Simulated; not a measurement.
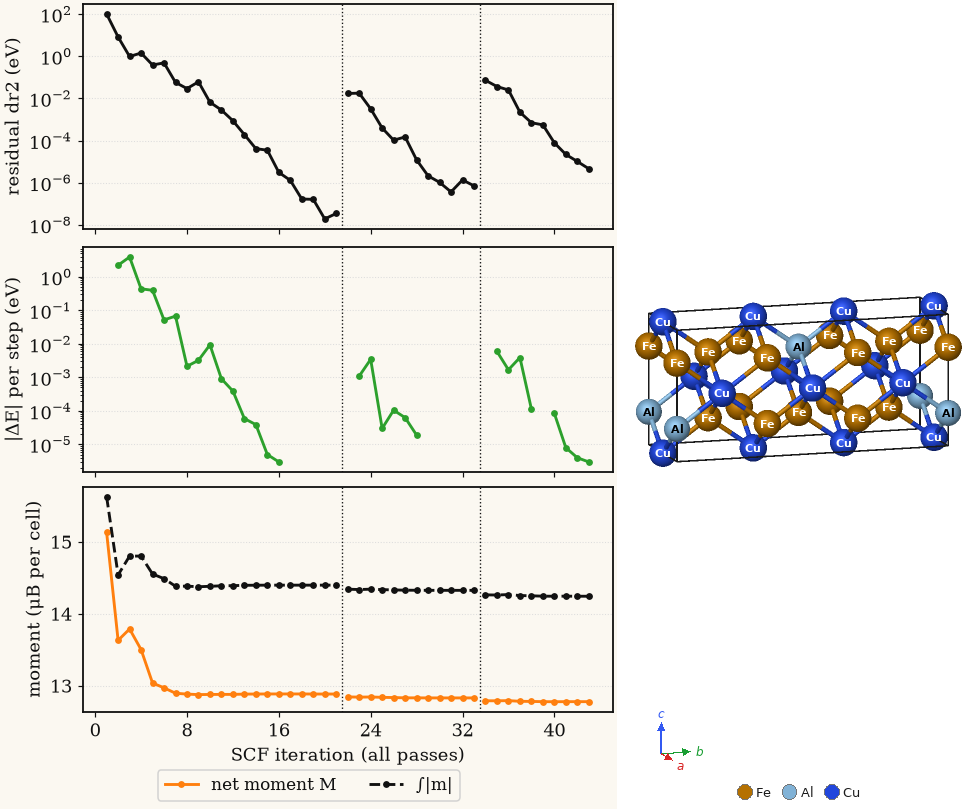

Beside the plot: the structure in its conventional cell.

The plot shows the SCF iterations of a calculation: density residual dr2, step-to-step change of the Harris–Foulkes energy, magnetic moments. Each stretch between dotted lines is the SCF of one geometry step of a relaxation. Energy differences below 3 × 10⁻⁶ eV aren't drawn. dr2 is the charge part; the magnetisation has a residual of its own.

Program: an electronic-structure code.

```
crystal:
  lattice:
    - [3.885906455, 0.0, 0.0]
    - [0.0, 0.0, 5.4952952026]
    - [-1.9429532275, -5.8288596824, -2.7476476013]
  atoms:
    - { symbol: Fe, position: [0.1666666667, 0.4166666667, 0.3333333333], spin: 2.93 }
    - { symbol: Fe, position: [0.8333333333, 0.0833333333, 0.6666666667], spin: 2.93 }
    - { symbol: Fe, position: [0.5, 0.75, 1.0], spin: 2.93 }
    - { symbol: Fe, position: [0.8333333333, 0.5833333333, 0.6666666667], spin: 2.93 }
    - { symbol: Fe, position: [0.5, 0.25, 1.0], spin: 2.93 }
    - { symbol: Al, position: [0.1666666667, 0.9166666667, 0.3333333333] }
    - { symbol: Cu, position: [0.3333333333, 0.8333333333, 0.6666666667], spin: 0.183 }
    - { symbol: Cu, position: [0.0, 0.5, 1.0], spin: 0.183 }
    - { symbol: Cu, position: [0.6666666667, 0.1666666667, 0.3333333333], spin: 0.183 }
basis:
  ecutwfc: 420
kpoints:
  mp_grid: { grid: [10, 10, 10] }
hamiltonian:
  xc: pbesol
scf:
  occupations: { method: gaussian, width: 0.1 }
output:
  forces: true
  stress: true
  eigenvalues: true
  populations: true
magnetization:
  spin_polarized: true
relax:
  adjacent_minimum: "off"
  f_tol: 0.015
  max_steps: 60
  cell: { stress_tol: 0.15 }
```

Run as:
```bash
dft run input.yaml --threads 2 --pin off --max-ram 5120MiB --backend cpu --events-out ev --progress --plain --runs-dir out
```

How did this run end?

It did not finish: the time limit cut it off after 43 iterations in all. There are 3 passes, of 21, 12 and 10 iterations. In pass 3, the residual is still falling at the last step (down to 5 × 10⁻⁶).

What happens to the magnetisation?

The net moment goes from 15.1 to 12.8 μB per cell, though in an unconverged run this needn't be final.

Cost: the PBEsol cell relaxation behind this (9 atoms in its input) was stopped at its time limit after 9 min of wall time on 2 threads of Intel Xeon 6975P-C (Granite Rapids), with a peak memory of 2.7 GiB. The host was shared, so the time is rough. The program was a development build.
